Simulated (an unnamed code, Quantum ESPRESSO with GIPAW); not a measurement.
**CH4N2O: relaxing the structure ahead of an NMR calculation**

Aim: relax the atoms of CH4N2O and see how far that moves its NMR shieldings.

Program: the unnamed code. Level of theory: DFT, PBEsol, plane-wave PAW, default files, scalar-relativistic, relaxation. Results are calculated unless marked as measured.

## (1) Starting point

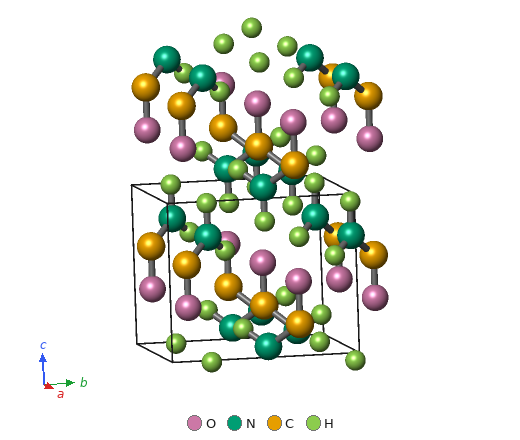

Start, viewed slightly off an axis; oxygen pink, nitrogen teal, carbon orange, hydrogen green. 2×1×2 cells are drawn. Bonds to atoms that aren't drawn are left out. Some periodic images of atoms are drawn too.

As a file:

```cif
data_structure
_symmetry_space_group_name_H-M 'P 1'
_symmetry_Int_Tables_number 1
_cell_length_a 5.5780
_cell_length_b 5.5780
_cell_length_c 4.6860
_cell_angle_alpha 90.000
_cell_angle_beta 90.000
_cell_angle_gamma 90.000
_cell_volume 145.80
loop_
_atom_site_label
_atom_site_type_symbol
_atom_site_fract_x
_atom_site_fract_y
_atom_site_fract_z
_atom_site_occupancy
O1 O 0.50000 0.00000 0.40366 1
O2 O 0.00000 0.50000 0.59634 1
N3 N 0.35501 0.14499 0.82160 1
N4 N 0.85501 0.35501 0.17840 1
N5 N 0.64499 0.85501 0.82160 1
N6 N 0.14499 0.64499 0.17840 1
C7 C 0.50000 0.00000 0.67203 1
C8 C 0.00000 0.50000 0.32797 1
H9 H 0.35690 0.14310 0.03480 1
H10 H 0.85690 0.35690 0.96520 1
H11 H 0.64310 0.85690 0.03480 1
H12 H 0.14310 0.64310 0.96520 1
H13 H 0.24430 0.25570 0.71590 1
H14 H 0.74430 0.24430 0.28410 1
H15 H 0.75570 0.74430 0.71590 1
H16 H 0.25570 0.75570 0.28410 1
```

The unnamed code does the relaxation; the shieldings come from Quantum ESPRESSO with GIPAW.

## (2) A first single point

This run solves the electrons self-consistently at fixed geometry.

Contents of input.yaml:

```yaml
crystal:
  lattice:
    - [5.578, 0.0, 0.0]
    - [0.0, 5.578, 0.0]
    - [0.0, 0.0, 4.686]
  atoms:
    - { symbol: O, position: [0.5, 0.0, 0.40366] }
    - { symbol: O, position: [0.0, 0.5, 0.59634] }
    - { symbol: "N", position: [0.35501, 0.14499, 0.8216] }
    - { symbol: "N", position: [0.85501, 0.35501, 0.1784] }
    - { symbol: "N", position: [0.64499, 0.85501, 0.8216] }
    - { symbol: "N", position: [0.14499, 0.64499, 0.1784] }
    - { symbol: C, position: [0.5, 0.0, 0.67203] }
    - { symbol: C, position: [0.0, 0.5, 0.32797] }
    - { symbol: H, position: [0.3569, 0.1431, 0.0348] }
    - { symbol: H, position: [0.8569, 0.3569, 0.9652] }
    - { symbol: H, position: [0.6431, 0.8569, 0.0348] }
    - { symbol: H, position: [0.1431, 0.6431, 0.9652] }
    - { symbol: H, position: [0.2443, 0.2557, 0.7159] }
    - { symbol: H, position: [0.7443, 0.2443, 0.2841] }
    - { symbol: H, position: [0.7557, 0.7443, 0.7159] }
    - { symbol: H, position: [0.2557, 0.7557, 0.2841] }
kpoints:
  mp_grid: { grid: [3, 3, 4] }
scf:
  occupations: { method: fermi_dirac, width: 0.02 }
hamiltonian:
  xc: pbesol
output:
  forces: true
  stress: true
  efg:
    quadrupole_moments_barn: { O: -0.02558, "N": 0.02044, H: 0.00285783 }
```

Command:

```sh
$ dft run input.yaml --threads 4 --pin off --max-ram 8192MiB --backend cpu --events-out ev --progress --plain --runs-dir out
```

Numbers of over 12 decimals in the logs are rounded to 6 here.

Output:

```text
Engine: dft, aarch64-unknown-linux-gnu
Pseudopotentials: kind: paw
Pseudopotential: O, paw, valence charge 6, recommended cutoff 420 eV (normal), O.paw
Pseudopotential: N, paw, valence charge 5, recommended cutoff 420 eV (normal), N.paw
Pseudopotential: C, paw, valence charge 4, recommended cutoff 420 eV (normal), C.paw
Pseudopotential: H, paw, valence charge 1, recommended cutoff 420 eV (normal), H.paw
Functional definition: PBEsol
  exchange = pbesol_x
  correlation = pbesol_c
Crystal: 16 atoms, lattice volume = 145.801 Å³
Basis set: ecut = 420 eV, 2867 PW (Γ), exchange–correlation on 80×80×64 points (8 copies of the dense FFT grid, shifted against one another)
Bands: 40, of which v1, the nominal top of the filled ones, is band 24 counted from 1 (23 counted from 0)
Symmetry: 8 space group operations
Space group: P-421m (ITA 113), of the structure as read, at distance tolerance 5.3e-5 Å
k-points: 9 of 36 (time reversal used)
Non-local potential: O, projectors of the file, l = 0: 2, l = 1: 2, l = 2: 1
Non-local potential: N, projectors of the file, l = 0: 2, l = 1: 2, l = 2: 1
Non-local potential: C, projectors of the file, l = 0: 2, l = 1: 2, l = 2: 1
Non-local potential: H, projectors of the file, l = 0: 2, l = 1: 1
PAW form: soft (Blöchl's): semilocal exchange-correlation on the pseudo side does not see the compensation charge
PAW frozen core: O, regenerated for the run's functional, and the local potential with it (the file was generated under x = pbe(κ = 0.804, μ = 0.219515), c = pbe(β = 0.066725))
PAW frozen core: N, regenerated for the run's functional, and the local potential with it (the file was generated under x = pbe(κ = 0.804, μ = 0.219515), c = pbe(β = 0.066725))
PAW frozen core: C, regenerated for the run's functional, and the local potential with it (the file was generated under x = pbe(κ = 0.804, μ = 0.219515), c = pbe(β = 0.066725))
PAW one-centre angular grid: O, 110 points (default); XC on 64 Gauss nodes
PAW one-centre angular grid: N, 110 points (default); XC on 64 Gauss nodes
PAW one-centre angular grid: C, 110 points (default); XC on 64 Gauss nodes
PAW one-centre angular grid: H, 110 points (default); XC on 64 Gauss nodes
Initial density: superposition of atomic densities (neutral atoms: chi_scale 0, normalization atom), corrected by the library's trained network
Initial wavefunctions: pseudopotential atomic-orbital guess
Functional: x = pbesol(κ = 0.804, μ = 0.123457), c = pbesol(β = 0.046)
SCF iter   1: F=—  HF=-3258.380680 eV  |F-HF|=—  |Δ(HF+E_count)|=         —  Δρ=6.46e-3  dr2=4.91e-2  ethr=1.77e-3  ⟨swp⟩=6.1  Hψ=1689  notcnv=0  defer=11
preconditioner: auto → Resta (q_TF=auto, 2.267 Å⁻¹)  ε∞=2.5  [insulator: Δε(μ)=5.018 eV  Ē_g=17.512 eV  σ=0.020 eV  W_gap=1.00  n_scr=30 (ndim 8)  ℏωp=21.3 eV  f_vac=0.189  D(μ)=0.00/eV (n_scr^D=0)  ε∞_Penn≈2.5]
SCF iter   2: F=—  HF=-3258.369847 eV  |F-HF|=—  |Δ(HF+E_count)|=   1.08e-2  Δρ=2.56e-3  dr2=5.39e-3  ethr=1.02e-4  ⟨swp⟩=2.8  Hψ=679  notcnv=0  defer=94
SCF iter   3: F=—  HF=-3258.368704 eV  |F-HF|=—  |Δ(HF+E_count)|=   1.14e-3  Δρ=8.64e-4  dr2=8.91e-4  ethr=1.12e-5  ⟨swp⟩=2.8  Hψ=528  notcnv=0  defer=31
automatic band count: iteration 3 solves 33 bands in place of 40: the levels show a gap, and the empty bands left out lie too high to hold charge; the band table lists the bands solved (type scf.n_extra_bands for more)
SCF iter   4: F=—  HF=-3258.368893 eV  |F-HF|=—  |Δ(HF+E_count)|=   1.89e-4  Δρ=2.15e-4  dr2=5.54e-5  ethr=1.86e-6  ⟨swp⟩=2.2  Hψ=472  notcnv=0  defer=31
SCF iter   5: F=—  HF=-3258.368804 eV  |F-HF|=—  |Δ(HF+E_count)|=   8.90e-5  Δρ=1.02e-4  dr2=1.20e-5  ethr=1.15e-7  ⟨swp⟩=2.0  Hψ=472  notcnv=0  defer=31
SCF iter   6: F=—  HF=-3258.368815 eV  |F-HF|=—  |Δ(HF+E_count)|=   1.11e-5  Δρ=4.00e-5  dr2=2.48e-6  ethr=2.50e-8  ⟨swp⟩=2.0  Hψ=480  notcnv=0  defer=31
[...]
E sigma→0 (E₀):  -3258.368819 eV
Fermi energy:    2.658244 eV
--- Per-component energies (eV) ---
  E_band       = -375.202301
  E_kinetic    = 1176.020447
  E_local      = -3293.713145  (includes V_loc(G=0)·N_el)
  E_nonlocal   = 350.763788
  E_hartree    = 1129.651653
  E_xc         = -544.545716
  E_vxc        = -694.073170  (∫ρ·V_xc dr)
  E_paw        = -995.203178  (= ΣΔE_a)
  E_vpaw       = -173.500380  (= ΣTr[D̂ρ^β])
  E_aug_tail   = -0.004665  (compensation charges beyond the density's cutoff)
  E_ewald      = -1081.563174
  E_core_change = 0.225172  (= ΣΔE_core)
  E_smearing   = -0.000000  (= −TS)
  E_closure    = -0.000000  (closes the sum)
  Σ components = -3258.368819   (vs F -3258.368819, Δ=0.00e0)
--- Forces (eV/Å), atoms counted from 1 ---
  atom   1  O      0.00000000     0.00000000    -0.70946879
  atom   2  O      0.00000000     0.00000000     0.70946879
  atom   3  N      0.34229955    -0.34229955    -0.55838465
  atom   4  N      0.34229955     0.34229955     0.55838465
  atom   5  N     -0.34229955     0.34229955    -0.55838465
  atom   6  N     -0.34229955    -0.34229955     0.55838465
  atom   7  C     -0.00000000    -0.00000000     0.32634558
  atom   8  C     -0.00000000     0.00000000    -0.32634558
  atom   9  H      0.00443661    -0.00443661     1.08722167
  atom  10  H      0.00443661     0.00443661    -1.08722167
  atom  11  H     -0.00443661     0.00443661     1.08722167
  atom  12  H     -0.00443661    -0.00443661    -1.08722167
  atom  13  H     -0.59190453     0.59190453    -0.35857310
  atom  14  H     -0.59190453    -0.59190453     0.35857310
  atom  15  H      0.59190453    -0.59190453    -0.35857310
  atom  16  H      0.59190453     0.59190453     0.35857310
  max |Σ_I F_I| component: 2.22e-16 eV/Å
--- Stress (GPa, compression-positive) ---
        2.284904       0.000000       0.000000
        0.000000       2.284904      -0.000000
        0.000000      -0.000000       6.892552
  P = ⅓ Tr σ = 3.8208 GPa (38.208 kbar)
--- PAW observables at the nuclei: V_zz in 10²¹ V/m², potentials from the cell's mean, atoms counted from 1 ---
  atom   1  O  V_zz =   -12.007253   η = 0.9571   by run symmetry: allowed   C_q = +7.4267 MHz
            electrostatic potential = -615.424889 V   contact ρ = none
  atom   2  O  V_zz =   -12.007253   η = 0.9571   by run symmetry: allowed   C_q = +7.4267 MHz
            electrostatic potential = -615.424889 V   contact ρ = none
  atom   3  N  V_zz =    -7.681372   η = 0.2776   by run symmetry: allowed   C_q = -3.7964 MHz
            electrostatic potential = -506.570075 V   contact ρ = none
  atom   4  N  V_zz =    -7.681372   η = 0.2776   by run symmetry: allowed   C_q = -3.7964 MHz
            electrostatic potential = -506.570075 V   contact ρ = none
  atom   5  N  V_zz =    -7.681372   η = 0.2776   by run symmetry: allowed   C_q = -3.7964 MHz
            electrostatic potential = -506.570075 V   contact ρ = none
  atom   6  N  V_zz =    -7.681372   η = 0.2776   by run symmetry: allowed   C_q = -3.7964 MHz
            electrostatic potential = -506.570075 V   contact ρ = none
  atom   7  C  V_zz =    +2.469018   η = 0.0033   by run symmetry: allowed
            electrostatic potential = -404.955178 V   contact ρ = none
  atom   8  C  V_zz =    +2.469018   η = 0.0033   by run symmetry: allowed
            electrostatic potential = -404.955178 V   contact ρ = none
  atom   9  H  V_zz =    +3.871060   η = 0.1609   by run symmetry: allowed   C_q = +0.2675 MHz
            electrostatic potential = -33.814574 V   contact ρ = none
  atom  10  H  V_zz =    +3.871060   η = 0.1609   by run symmetry: allowed   C_q = +0.2675 MHz
            electrostatic potential = -33.814574 V   contact ρ = none
  atom  11  H  V_zz =    +3.871060   η = 0.1609   by run symmetry: allowed   C_q = +0.2675 MHz
            electrostatic potential = -33.814574 V   contact ρ = none
  atom  12  H  V_zz =    +3.871060   η = 0.1609   by run symmetry: allowed   C_q = +0.2675 MHz
            electrostatic potential = -33.814574 V   contact ρ = none
  atom  13  H  V_zz =    +3.722458   η = 0.1657   by run symmetry: allowed   C_q = +0.2572 MHz
            electrostatic potential = -33.868400 V   contact ρ = none
  atom  14  H  V_zz =    +3.722458   η = 0.1657   by run symmetry: allowed   C_q = +0.2572 MHz
            electrostatic potential = -33.868400 V   contact ρ = none
  atom  15  H  V_zz =    +3.722458   η = 0.1657   by run symmetry: allowed   C_q = +0.2572 MHz
            electrostatic potential = -33.868400 V   contact ρ = none
  atom  16  H  V_zz =    +3.722458   η = 0.1657   by run symmetry: allowed   C_q = +0.2572 MHz
            electrostatic potential = -33.868400 V   contact ρ = none
[key lines of the parts left out:]
SCF converged after 8 iterations
Free energy (F): -3258.368819 eV
```

Elapsed: 1.7 s, on 4 threads of Arm Neoverse V1, shared host; peak memory 0.42 GiB; 5.5 s of CPU time.

| Property | Result |
| --- | --- |
| free energy | -3258.3688 eV |
| Fermi energy | 2.658 eV |
| gap by band count | 5.091 eV |
| electrons | 48 |
| symmetry operations | 8 |
| pressure | 3.821 GPa |

Forces of up to 1.09 eV/Å remain, so this geometry is not at rest at this level. At 3.8 GPa the cell is away from the equilibrium volume of this level: left free, it would expand.

[end of part 1 of 2]

[Banner, clock, file and message-heading lines were taken out of the pw.x and gipaw.x logs.]

[Logs are printed without paths, hosts, clocks, repeated set-up lines and the standing remarks that a program may print on its own settings, such as how far it seeks lower states.]

[Hosts, paths, dates, database ids (printed as entryN), source tags and the programs' standing remarks are cut or masked in the printed files.]

[This study's Quantum ESPRESSO runs used a patched development version (8.0dev).]
